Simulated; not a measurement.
Field-gradient calculation of LaMo₁₇S₃₆ (charge −1) (part 1 of 3)

- system: LaMo₁₇S₃₆ (defect cell, 54 atoms in the cell, total charge −1)
- method: DFT, PBE, plane waves, PAW, no spin polarisation

The structure derives from an entry of the Crystallography Open Database. Figures and captions count atoms from 1; the log counts them from 0 in places.

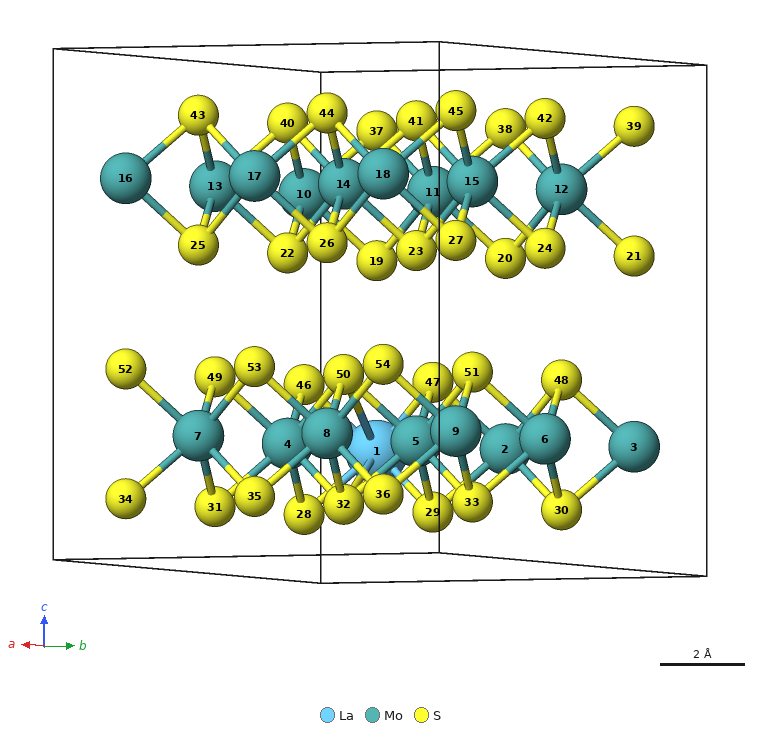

Fig. 1: The input geometry (ball-and-stick view of the cell of the calculation, seen at an oblique angle; atoms are numbered from 1 in the order of the input). An atom can appear more than once, as a periodic image.

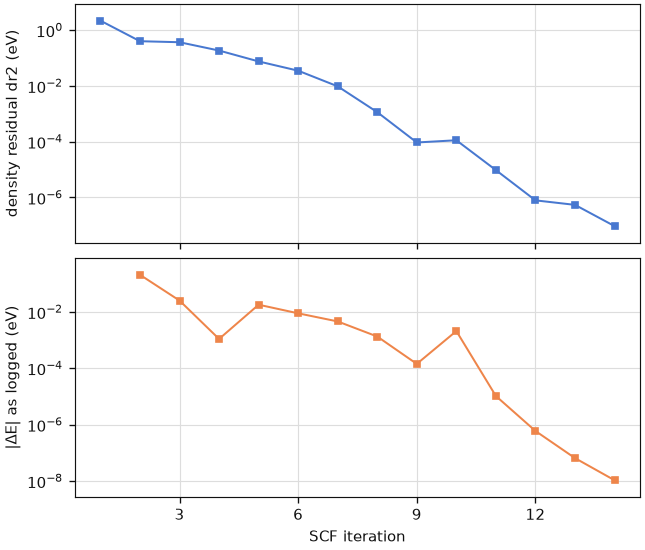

Fig. 2: Convergence of the self-consistent field: density residual dr2 and size of the energy change against the SCF iteration. The residual falls almost steadily, with no more than small rises.

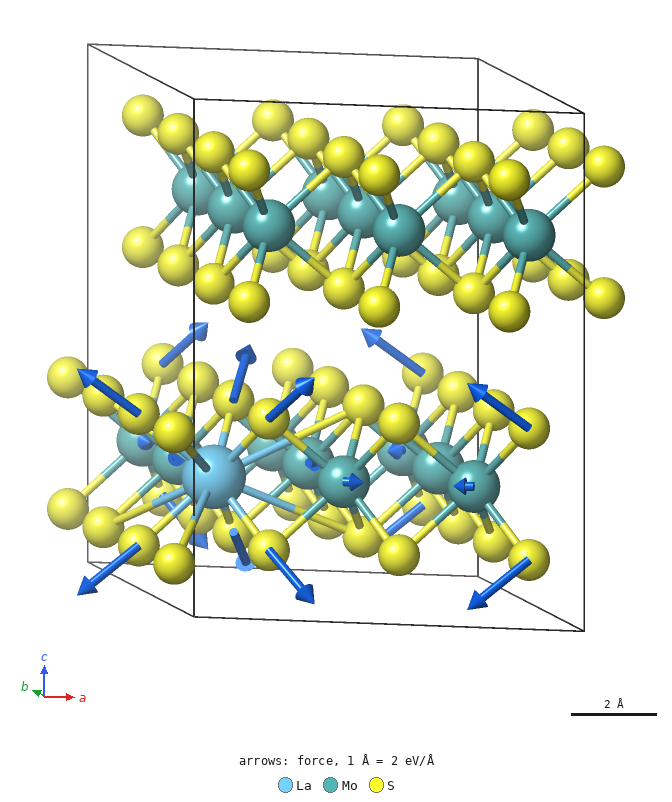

Fig. 3: Forces on the atoms as blue arrows (ball-and-stick view of the cell of the calculation, seen slightly off an axis; bonded neighbours outside the cell are drawn too); the smallest are left out. The largest act on S28, S29, S34, S46, S47, S52 (3.79 eV/Å). Atoms are counted from 1 in the order of the input and aren't labelled in the picture. The geometry is not a stationary point of this energy.

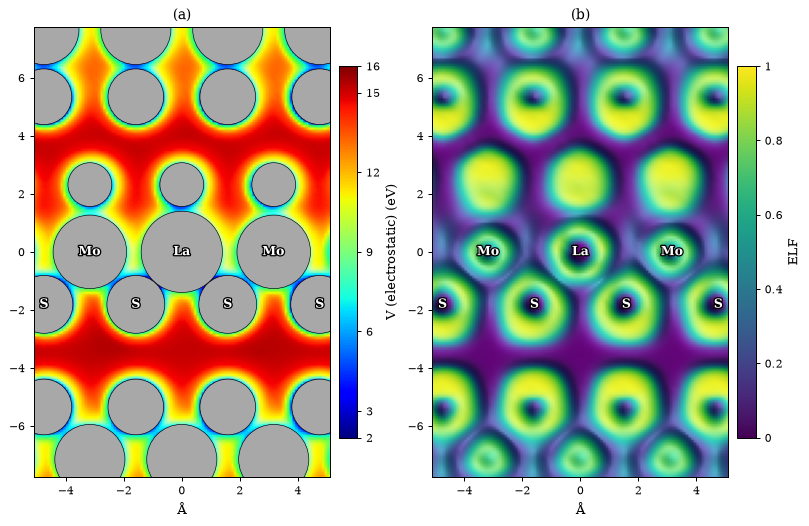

Fig. 4: (a) electrostatic potential energy of an electron; (b) electron localisation function on the (011) plane of the calculation cell. Grey discs, where drawn, cover atomic cores. The section cuts through La, Mo and S sites. Mo–S (2.41 Å): the ELF is about 0.45 at the midpoint. La–S (2.41 Å): the ELF peaks at about 0.80 in the valence shell of S, 0.7 Å from its nucleus, and drops to about 0.45 between the two atoms. The strong features right at La and Mo lie inside the PAW spheres (semicore, d or f shells) and say nothing about bonding. Outside the cores the potential energy rises away from the atoms and is highest about 2.0 Å from the nearest atoms; outside the discs it spans about 13 eV, and its zero is arbitrary. Core electrons are frozen (PAW), so the fields are smoothed inside the atomic spheres.

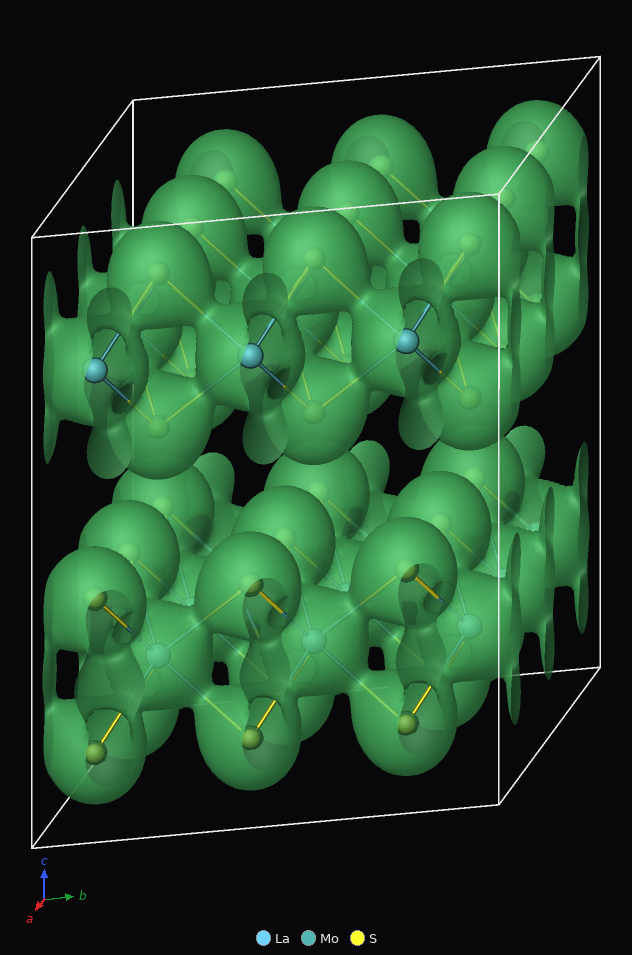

Fig. 5: Isosurface of the valence charge density (pseudo) at 0.5 e/Å³ (green), seen at an oblique angle. Sticks mark near contacts. The outline is the calculation cell. At this value the density is joined into sheets; it holds about 70 % of the electrons treated as valence (semicore included). On the grid the lowest density along these lines, outside the cores, is 0.6 e/Å³ (Mo–S, 2.41 Å) and 0.69 e/Å³ (La–S, 2.41 Å).

These pictures come from the run below.

The input:
```yaml
crystal:
  lattice:
    - [9.507, 0.0, 0.0]
    - [-4.7535, 8.2333035138, 0.0]
    - [0.0, 0.0, 12.324]
  atoms:
    - { symbol: La, position: [0.1111111111, 0.2222222222, 0.25] }
    - { symbol: Mo, position: [0.1111111111, 0.5555555556, 0.25] }
    - { symbol: Mo, position: [0.1111111111, 0.8888888889, 0.25] }
    - { symbol: Mo, position: [0.4444444444, 0.2222222222, 0.25] }
    - { symbol: Mo, position: [0.4444444444, 0.5555555556, 0.25] }
    - { symbol: Mo, position: [0.4444444444, 0.8888888889, 0.25] }
    - { symbol: Mo, position: [0.7777777778, 0.2222222222, 0.25] }
    - { symbol: Mo, position: [0.7777777778, 0.5555555556, 0.25] }
    - { symbol: Mo, position: [0.7777777778, 0.8888888889, 0.25] }
    - { symbol: Mo, position: [0.2222222222, 0.1111111111, 0.75] }
    - { symbol: Mo, position: [0.2222222222, 0.4444444444, 0.75] }
    - { symbol: Mo, position: [0.2222222222, 0.7777777778, 0.75] }
    - { symbol: Mo, position: [0.5555555556, 0.1111111111, 0.75] }
    - { symbol: Mo, position: [0.5555555556, 0.4444444444, 0.75] }
    - { symbol: Mo, position: [0.5555555556, 0.7777777778, 0.75] }
    - { symbol: Mo, position: [0.8888888889, 0.1111111111, 0.75] }
    - { symbol: Mo, position: [0.8888888889, 0.4444444444, 0.75] }
    - { symbol: Mo, position: [0.8888888889, 0.7777777778, 0.75] }
    - { symbol: S, position: [0.1111111111, 0.2222222222, 0.623] }
    - { symbol: S, position: [0.1111111111, 0.5555555556, 0.623] }
    - { symbol: S, position: [0.1111111111, 0.8888888889, 0.623] }
    - { symbol: S, position: [0.4444444444, 0.2222222222, 0.623] }
    - { symbol: S, position: [0.4444444444, 0.5555555556, 0.623] }
    - { symbol: S, position: [0.4444444444, 0.8888888889, 0.623] }
    - { symbol: S, position: [0.7777777778, 0.2222222222, 0.623] }
    - { symbol: S, position: [0.7777777778, 0.5555555556, 0.623] }
    - { symbol: S, position: [0.7777777778, 0.8888888889, 0.623] }
    - { symbol: S, position: [0.2222222222, 0.1111111111, 0.123] }
    - { symbol: S, position: [0.2222222222, 0.4444444444, 0.123] }
    - { symbol: S, position: [0.2222222222, 0.7777777778, 0.123] }
    - { symbol: S, position: [0.5555555556, 0.1111111111, 0.123] }
    - { symbol: S, position: [0.5555555556, 0.4444444444, 0.123] }
    - { symbol: S, position: [0.5555555556, 0.7777777778, 0.123] }
    - { symbol: S, position: [0.8888888889, 0.1111111111, 0.123] }
    - { symbol: S, position: [0.8888888889, 0.4444444444, 0.123] }
    - { symbol: S, position: [0.8888888889, 0.7777777778, 0.123] }
    - { symbol: S, position: [0.1111111111, 0.2222222222, 0.877] }
    - { symbol: S, position: [0.1111111111, 0.5555555556, 0.877] }
    - { symbol: S, position: [0.1111111111, 0.8888888889, 0.877] }
    - { symbol: S, position: [0.4444444444, 0.2222222222, 0.877] }
    - { symbol: S, position: [0.4444444444, 0.5555555556, 0.877] }
    - { symbol: S, position: [0.4444444444, 0.8888888889, 0.877] }
    - { symbol: S, position: [0.7777777778, 0.2222222222, 0.877] }
    - { symbol: S, position: [0.7777777778, 0.5555555556, 0.877] }
    - { symbol: S, position: [0.7777777778, 0.8888888889, 0.877] }
    - { symbol: S, position: [0.2222222222, 0.1111111111, 0.377] }
    - { symbol: S, position: [0.2222222222, 0.4444444444, 0.377] }
    - { symbol: S, position: [0.2222222222, 0.7777777778, 0.377] }
    - { symbol: S, position: [0.5555555556, 0.1111111111, 0.377] }
    - { symbol: S, position: [0.5555555556, 0.4444444444, 0.377] }
    - { symbol: S, position: [0.5555555556, 0.7777777778, 0.377] }
    - { symbol: S, position: [0.8888888889, 0.1111111111, 0.377] }
    - { symbol: S, position: [0.8888888889, 0.4444444444, 0.377] }
    - { symbol: S, position: [0.8888888889, 0.7777777778, 0.377] }
total_charge: -1
kpoints:
  mp_grid: { grid: [3, 3, 2] }
scf:
  occupations: { method: tetrahedron }
hamiltonian:
  xc: pbe
  pseudopotentials: { kind: paw }
output:
  forces: true
  stress: true
  populations: true
  efg:
    quadrupole_moments_barn: { La: 0.206, Mo: -0.022, S: -0.0694 }
    contact_densities: true
  write_density: true
  write_potential: true
  elf: true
  volumetric_format: npy
```

Launched with:
```bash
dft run input.yaml --threads 4 --pin off --max-ram 8192MiB --backend cpu --events-out ev --progress --plain --runs-dir out
```

The program's output:
```
Warning: output.forces, output.stress, relax.cell or npt_langevin: where a Kohn–Sham band that disperses or a degenerate level is filled in part under the method tetrahedron, the forces or the stress that this run publishes need not agree with its energy (scf.occupations.method in the input reference, under Limitations); prefer a smearing scheme for the forces or the stress
La: projections on atomic orbitals take those of the free atom [Kr 4d10] 4f0 5s2 5p6 5d1 6s2, of charge +0.00 (hamiltonian.pseudopotentials.projection_atoms); the dataset's partial waves leave at most 1.9e-5 of an orbital's norm unspanned inside its sphere
band count auto-derived: 291 (N_el = 466.0; filled up to band 233; 287 by the electrons, moments and atoms)
Mo, La: output.efg is read without spin–orbit coupling, which moves field gradients at and beside such atoms by some per cent and up to a factor of two; PAW files take it under magnetization.noncollinear and magnetization.spin_orbit
Engine: dft, aarch64-unknown-linux-gnu
Pseudopotentials: kind: paw
Pseudopotential: La, paw, valence charge 11, recommended cutoff 420 eV (normal), La.paw
Pseudopotential: Mo, paw, valence charge 14, recommended cutoff 420 eV (normal), Mo.paw
Pseudopotential: S, paw, valence charge 6, recommended cutoff 420 eV (normal), S.paw
Functional definition: PBE
  parameter kappa = 0.804
  parameter beta = 0.06672455060314922
  exchange = pbe_x(kappa = kappa, mu = beta*pi^2/3)
  correlation = pbe_c(beta = beta)
Crystal: 54 atoms, lattice volume = 964.649 Å³
Basis set: ecut = 420 eV, 18809 PW (Γ), exchange–correlation on 128×128×180 points (8 copies of the dense FFT grid, shifted against one another)
Bands: 291, of which v1, the nominal top of the filled ones, is band 233 counted from 1 (232 counted from 0)
Symmetry: 12 space group operations
Space group: P-6m2 (ITA 187), of the structure as read, at distance tolerance 9.9e-5 Å
k-points: 6 of 18 (time reversal used)
Non-local potential: La, projectors of the file, l = 0: 3, l = 1: 2, l = 2: 2, l = 3: 3
Non-local potential: Mo, projectors of the file, l = 0: 3, l = 1: 2, l = 2: 2, l = 3: 1
Non-local potential: S, projectors of the file, l = 0: 2, l = 1: 2, l = 2: 2
PAW form: soft (Blöchl's): semilocal exchange-correlation on the pseudo side does not see the compensation charge
PAW one-centre angular grid: La, 590 points (default); XC on 64 Gauss nodes
PAW one-centre angular grid: Mo, 590 points (default); XC on 64 Gauss nodes
PAW one-centre angular grid: S, 110 points (default); XC on 64 Gauss nodes
Initial density: superposition of atomic densities (neutral atoms scaled as one to the charged cell's electrons: chi_scale 0, normalization atom), corrected by the library's trained network
Initial wavefunctions: pseudopotential atomic-orbital guess
Functional: x = pbe(κ = 0.804, μ = 0.2195149727645171), c = pbe(β = 0.06672455060314922)
```

The run behind this (54 atoms in its input) needed 1.8 min of wall time on 4 threads of Arm Neoverse V1, with a peak memory of 5 GiB. The host was shared, so the time is rough. The program was a development build.
